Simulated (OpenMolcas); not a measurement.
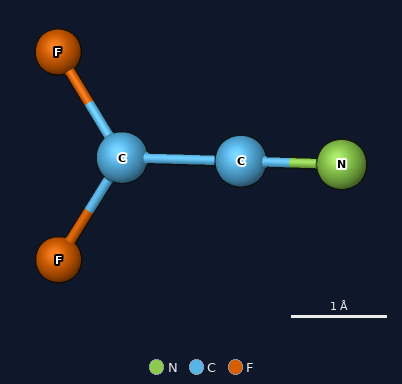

**Figure 1.** The structure (ball-and-stick view, seen at a tilt).

**Property calculation, with input and output: C2F2N (part 1 of 3)**

- system: C2F2N, multiplicity 4, SMILES N#C[C](F)F
- method: r2SCAN0/pcseg-0, UKS, C-PCM solvent chlorobenzene (OpenMolcas 26.06)

The geometry is that of the parent species in another charge or spin state. The geometry comes from this level: GFN2-xTB.

### Input
```
* C2F2N Kohn-Sham DFT
>>> EXPORT MOLCAS_PRINT=2
&GATEWAY
BasLib = $CurrDir
Coord = struct.xyz
Basis = pcseg-0
Group = NoSym
RF-Input
PCM-Model
Solvent=chlorobenzene
Conductor
End of RF-Input
&SEWARD
High
&SCF
UHF
Spin = 4
KSDFT = HYB_MGGA_XC_R2SCAN0
PrOrbitals = 0
```

### File struct.xyz
```
5

N      0.896410    -0.882410     1.606550
C      0.387400    -0.383440     0.692790
C     -0.211830     0.208470    -0.382750
F     -1.108750    -0.386750    -1.144440
F      0.036780     1.444120    -0.772140
```

Run on 1 thread of Intel Xeon @ 2.50GHz (Skylake/Cascade Lake), 12 GiB of memory available, shared host.

Run as:
```bash
export MOLCAS_MEM=1860
pymolcas run.input > run.log
```

### What the program printed
```
--- Start Module: gateway ---

                                              &GATEWAY

                       available to each process: 1.9 GB of memory, 1 thread

 Basis Set     1 Label: N.PCSEG-0
 Basis set is read from library:.
 basistype.tbl is not found

 Basis Set     2 Label: C.PCSEG-0
 Basis set is read from library:.
 basistype.tbl is not found

 Basis Set     3 Label: F.PCSEG-0
 Basis set is read from library:.
 basistype.tbl is not found

++    Symmetry information:
      ---------------------

                    Character Table for C1

                             E
                    a        1  x, y, xy, Rz, z, xz, Ry, yz, Rx, I
--

++    Basis set information:
      ----------------------

      Basis set label: N.PCSEG-0.........

      Electronic valence basis set:
      ------------------
      Associated Effective Charge   7.000000 au
      Associated Actual Charge      7.000000 au
      Nuclear Model: Point charge

      Shell  nPrim  nBasis  Cartesian Spherical Contaminant
         s       6       3        X
         p       3       2        X

      Basis set label: C.PCSEG-0.........

      Electronic valence basis set:
      ------------------
      Associated Effective Charge   6.000000 au
      Associated Actual Charge      6.000000 au
      Nuclear Model: Point charge

      Shell  nPrim  nBasis  Cartesian Spherical Contaminant
         s       6       3        X
         p       3       2        X

      Basis set label: F.PCSEG-0.........

      Electronic valence basis set:
      ------------------
      Associated Effective Charge   9.000000 au
      Associated Actual Charge      9.000000 au
      Nuclear Model: Point charge

      Shell  nPrim  nBasis  Cartesian Spherical Contaminant
         s       6       3        X
         p       3       2        X
--

++    Molecular structure info:
      -------------------------

                    ************************************************
                    **** Cartesian Coordinates / bohr, angstrom ****
                    ************************************************

     Center  Label                x              y              z                     x              y              z
        1      N1               1.693969      -1.667513       3.035940              0.896410      -0.882410       1.606550
        2      C2               0.732080      -0.724597       1.309183              0.387400      -0.383440       0.692790
        3      C3              -0.400301       0.393951      -0.723293             -0.211830       0.208470      -0.382750
        4      F4              -2.095234      -0.730852      -2.162678             -1.108750      -0.386750      -1.144440
        5      F5               0.069504       2.728991      -1.459133              0.036780       1.444120      -0.772140

                    ***************************************
                    *    InterNuclear Distances / bohr    *
                    ***************************************

               1 N1            2 C2            3 C3            4 F4            5 F5
    1 N1       0.000000
    2 C2       2.189979        0.000000
    3 C3       4.771523        2.581549        0.000000
    4 F4       6.500848        4.477451        2.491949        0.000000
    5 F5       6.494137        4.475472        2.492908        4.141446        0.000000

                    *******************************************
                    *    InterNuclear Distances / angstrom    *
                    *******************************************

               1 N1            2 C2            3 C3            4 F4            5 F5
    1 N1       0.000000
    2 C2       1.158887        0.000000
    3 C3       2.524981        1.366097        0.000000
    4 F4       3.440100        2.369365        1.318683        0.000000
    5 F5       3.436549        2.368318        1.319190        2.191559        0.000000

                    **************************************
                    *    Valence Bond Angles / degree    *
                    **************************************
                          Atom centers                 Phi
                      1 N1       2 C2       3 C3       179.83
                      2 C2       3 C3       4 F4       123.89
                      2 C2       3 C3       5 F5       123.75
                      4 F4       3 C3       5 F5       112.36

           ***************************************************************
           *              Valence Dihedral Angles / degree               *
           ***************************************************************
                    Atom centers                       Phi1     Phi2     Theta
           1 N1       2 C2       3 C3       4 F4        179.83   123.89  -156.63
           1 N1       2 C2       3 C3       5 F5        179.83   123.75    22.98
--

            Nuclear Potential Energy            148.33352089 au

--- Stop Module: gateway /rc=_RC_ALL_IS_WELL_ ---

--- Start Module: seward ---

                                              &SEWARD

                       available to each process: 1.9 GB of memory, 1 thread

               SEWARD will generate:
                  Multipole Moment integrals up to order  2
                  Kinetic Energy integrals
                  Nuclear Attraction integrals (point charge)
                  One-Electron Hamiltonian integrals
                  Velocity integrals
                  Reaction Field integrals (PCM)
                  Orbital angular momentum around ( -0.1419   0.1400  -0.2535 )
                  Velocity quadrupole around ( -0.1419   0.1400  -0.2535 )
                  Cholesky decomposed two-electron repulsion integrals
                   - CD Threshold:   1.00E-08

                   Integrals are discarded if absolute value <: 1.00E-40
                   Integral cutoff threshold is set to       <: 1.00E-40

            Nuclear Potential Energy            148.33352089 au

      Basis set specifications :
      Symmetry species         a
      Basis functions           45

--- Stop Module: seward /rc=_RC_ALL_IS_WELL_ ---
--- Module seward spent 1 second ---

--- Start Module: scf ---

                                                &SCF

                       available to each process: 1.9 GB of memory, 1 thread

++    Input section:
      --------------

      Header of the integral files:

      Cartesian coordinates in angstrom:
      -----------------------------------------------------
      No.  Label        X            Y            Z
      -----------------------------------------------------
       1   N1         0.89641000  -0.88241000   1.60655000
       2   C2         0.38740000  -0.38344000   0.69279000
       3   C3        -0.21183000   0.20847000  -0.38275000
       4   F4        -1.10875000  -0.38675000  -1.14444000
       5   F5         0.03678000   1.44412000  -0.77214000
      -----------------------------------------------------
      Nuclear repulsion energy =  148.33352089
--

++    Orbital specifications:
      -----------------------

      Symmetry species               1
                                     a
      Frozen orbitals                0
      Start temperature = 0.500
      End temperature   = 0.010
      Temperature Factor= 0.460
      Deleted orbitals               0
      Total number of orbitals      45
      Number of basis functions     45
--

      Molecular charge                           0.000

      Polarizable Continuum Model (PCM) activated
      Solvent: chlorobenzene
      Version: Conductor
      Average area for surface element on the cavity boundary: 0.4000 angstrom^2
      Minimum radius for added spheres: 0.2000 angstrom
      Calculation type: equilibrium

      Numerical integration parameters
      --------------------------------
      Radial quadrature type:                         MHL
      Size of radial grid:                            75
      Lebedev angular grid:                           29
      Angular grid pruned with the crowding factor:  3.00E+00
                                 and fading factor:  6.00E+00
      Screening threshold for integral computation:   1.00E-11
      Radial quadrature accuracy:                     1.00E-25
      Maximum batch size:                             128
      AO values are stored on disk
      The same grid will be used for all iterations.

      DFT functional specifications
      -----------------------------
      Using Libxc version: 6.2.2
      Please cite the following reference:
      S. Lehtola, C. Steigemann, M. J.T. Oliveira, and M. A.L. Marques.,  SoftwareX 7, 1–5 (2018) doi:10.1016/j.softx.2017.11.002

      * r2SCAN0: r2SCAN hybrid like PBE0 with 25% exact exchange

++    Optimization specifications:
      ----------------------------

      SCF Algorithm: LK-Cholesky USCF
      LK screening threshold:                     4.50E-02
      Local-Exchange (LK) algorithm.
       - the density matrix is decomposed
      The actual AO density is used
      Number of density matrices in core                 5
      Maximum number of NDDO SCF iterations            400
      Maximum number of HF SCF iterations              400
      Threshold for SCF energy change             1.00E-09
      Threshold for density matrix                1.00E-04
      Threshold for Fock matrix                   1.50E-04
      Threshold for linear dependence             1.00E-09
      Threshold at which DIIS is turned on        1.50E-01
      Maximum depth in the DIIS procedure                5
      Maximum depth in the BFGS Hessian update          30
      Threshold at which QNR/C2DIIS is turned on  7.50E-02
      Threshold for Norm(delta) (QNR/C2DIIS)      1.00E-03
      All orbitals punched on: UHFORB
--

      Input vectors read from INPORB
      Orbital file label: *Guess orbitals

++ Convergence information
                               UHF [...]      iterations: Energy and convergence statistics

Iter     Tot. [...]      One-elec.       Two-elec.     Energy      Max Dij or  Max Fij      DNorm      TNorm      AccCon     Time
         Energy          Energy          Energy        Change      Delta Norm                                                in Sec.
   1  -323.426248837  -549.933824111   189.048507757   0.00E+00    2.42E-01*   3.84E-01*    9.98E+00   7.13E+01   None         1.
   2  -325.084431875  -553.548159816   191.004660423  -1.66E+00*   4.37E-01*   5.17E-01*    5.35E+01   7.15E+01   EDIIS        1.
   3  -323.188008166  -541.471590700   180.824515016   1.90E+00*   2.05E-01*   3.16E-01*    1.28E+01   6.93E+01   EDIIS        1.
   4  -328.811303226  -555.231896787   188.961526044  -5.62E+00*   7.13E-01*   2.06E-01*    8.57E+00   7.13E+01   EDIIS        1.
   5  -327.923383244  -548.195929553   182.813478791   8.88E-01*   1.56E-01*   1.33E-01*    8.17E+00   6.98E+01   EDIIS        1.
   6  -329.098960141  -552.642866713   186.084839054  -1.18E+00*   3.35E-01*   6.83E-02*    8.19E+00   7.06E+01   EDIIS        1.
   7  -329.125598361  -553.339433588   186.754767708  -2.66E-02*   2.48E-01*   7.22E-02*    8.57E+00   7.09E+01   EDIIS        0.
   8  -329.147206394  -553.201695323   186.595421411  -2.16E-02*   7.09E-02*   4.03E-02*    8.27E+00   7.07E+01   EDIIS        1.
   9  -329.170040573  -553.088968101   186.459860010  -2.28E-02*   6.38E-02*   1.57E-02*    8.43E+00   7.08E+01   EDIIS        1.
  10  -329.169203834  -553.276626034   186.648354683   8.37E-04*   1.10E-02*   7.90E-03*    8.36E+00   7.08E+01   EDIIS        1.

       Fermi aufbau procedure completed!
      nOcc(alpha)=   20
      nOcc(beta) =   17

  11  -329.171350090  -553.191558268   186.561140660  -2.15E-03*   3.35E-03*   1.33E-03*    8.40E+00   7.08E+01   c2DIIS       1.
  12  -329.171377786  -553.189046285   186.558600980  -2.77E-05*   4.07E-03*   4.36E-04*    8.40E+00   7.08E+01   QNRc2DIIS    1.
  13  -329.171378783  -553.179274234   186.548827933  -9.97E-07*   2.31E-03*   4.80E-04*    8.40E+00   7.08E+01   QNRc2DIIS    1.
  14  -329.171380657  -553.186516943   186.556068767  -1.87E-06*   1.34E-03*   9.08E-05     8.40E+00   7.08E+01   QNRc2DIIS    1.
  15  -329.171380794  -553.185834850   186.555386538  -1.36E-07*   2.63E-04    4.05E-05     8.40E+00   7.08E+01   QNRc2DIIS    1.
  16  -329.171380806  -553.186389946   186.555941622  -1.21E-08*   2.90E-04    1.16E-05     8.40E+00   7.08E+01   QNRc2DIIS    1.
  17  -329.171380810  -553.186779794   186.556331466  -3.95E-09*   2.19E-04    8.29E-06     8.40E+00   7.08E+01   QNRc2DIIS    1.
  18  -329.171380812  -553.186513799   186.556065469  -2.14E-09*   2.30E-04    6.10E-06     8.40E+00   7.08E+01   QNRc2DIIS    1.
  19  -329.171380813  -553.186334185   186.555885854  -1.21E-09*   1.93E-04    6.29E-06     8.40E+00   7.08E+01   QNRc2DIIS    1.
  20  -329.171380814  -553.186299420   186.555851089  -5.85E-10    1.43E-04    5.52E-06     8.40E+00   7.08E+01   QNRc2DIIS    1.

       Convergence after  20 Iterations
--

 *****************************************************************************************************************************
 *                                             SCF/KS-DFT Program, Final results                                             *
 *                                                       Final Results                                                       *
 *****************************************************************************************************************************
```

The OpenMolcas run behind this (5 atoms in its input) took 17 s of wall time on one thread of Intel Xeon Platinum 8259CL (Skylake/Cascade Lake). The machine was shared with other jobs, which can slow a run.
